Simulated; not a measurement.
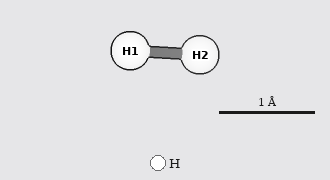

**Figure 1.** The structure as given in the input (ball-and-stick view, seen at a tilt; atoms are numbered from 1 in the order of the input).

**Single-point calculation, with input and output: H2**

The run: single-point calculation of H2. Method and program: RKS PBE0-D4/def2-TZVPP.

The geometry comes from this level: PBE0-D4/def2-TZVP.

Input
```yaml
crystal:
  periodic: [false, false, false]
  atoms:
    - {symbol: H, position_ang: [1.239217, -2.664545, -0.294709]}
    - {symbol: H, position_ang: [0.571496, -2.351013, -0.182267]}
basis:
  gaussian: {orbitals: def2-TZVPP}
hamiltonian: {xc: pbe0, dispersion: d4}
output: {orbitals: {seedname: orbitals}}
```

Run as:
```bash
dft run in.yaml --threads 8 --pin off --events-out ev --progress --plain --max-ram 19148MiB
```

Output
```
Functional definition: PBE0
  name "PBE0"
  cite "Adamo & Barone, J. Chem. Phys. 110, 6158 (1999) doi:10.1063/1.478522"
  cite "Perdew, Burke & Ernzerhof, Phys. Rev. Lett. 77, 3865 (1996) doi:10.1103/PhysRevLett.77.3865"
  parent pbe
  parameter a = 0.25
  parameter kappa = 0.804
  parameter beta = 0.06672455060314922
  exchange = (1 - a)*pbe_x(kappa = kappa, mu = beta*pi^2/3) + a*exact_x
  correlation = pbe_c(beta = beta)
118 factors; their error is unknown
mean field evaluation 1: about -31.7065 eV, gradient 5.4e0 eV
mean field evaluation 2: about -31.7951 eV, gradient 8.1e-1 eV
mean field evaluation 4: about -31.7961 eV, gradient 1.1e-1 eV
mean field evaluation 8: about -31.7961 eV, gradient 5.5e-5 eV
mean field -31.79610681 eV, -1.1684853733 hartree, gradient 5.5e-5 eV, S^2 0.000000; 0 other end points of the search recorded, 0 dependent functions left out
reference -31.79612281 eV, -1.1684859609 hartree; 1, 1 occupied and 27, 27 virtual orbitals, 118 factors
Total energy: -31.79772937 eV, -1.1685450010 hartree
```

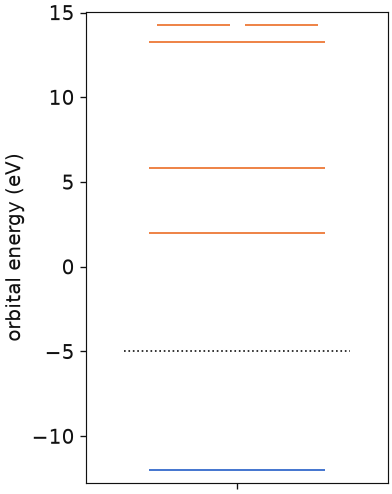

**Figure 2.** Orbital energies near the frontier; the dotted line parts filled from empty levels, and levels within 0.02 eV of each other stand side by side. Highest filled −11.97 eV, lowest empty 1.98 eV, 13.95 eV apart.

Key numbers

| quantity | value |
| --- | --- |
| outcome | converged |
| total energy | −31.7977 eV |
| mean-field energy | −31.7961 eV |
| dispersion energy | −0.0016 eV |
| SCF solution under orbital rotations | stable |
| HOMO | −11.97 eV |
| LUMO | 1.98 eV |
| hardware | 8 threads of Arm Neoverse V2, 23 GiB of memory available, shared host |
| peak memory | 0.56 GiB |

Cost: the PBE0-D4/def2-TZVPP run behind this (2 atoms in its input) needed 0.1 s (wall time) on 8 threads of Arm Neoverse V2. The machine was shared with other jobs. The program was a development build.
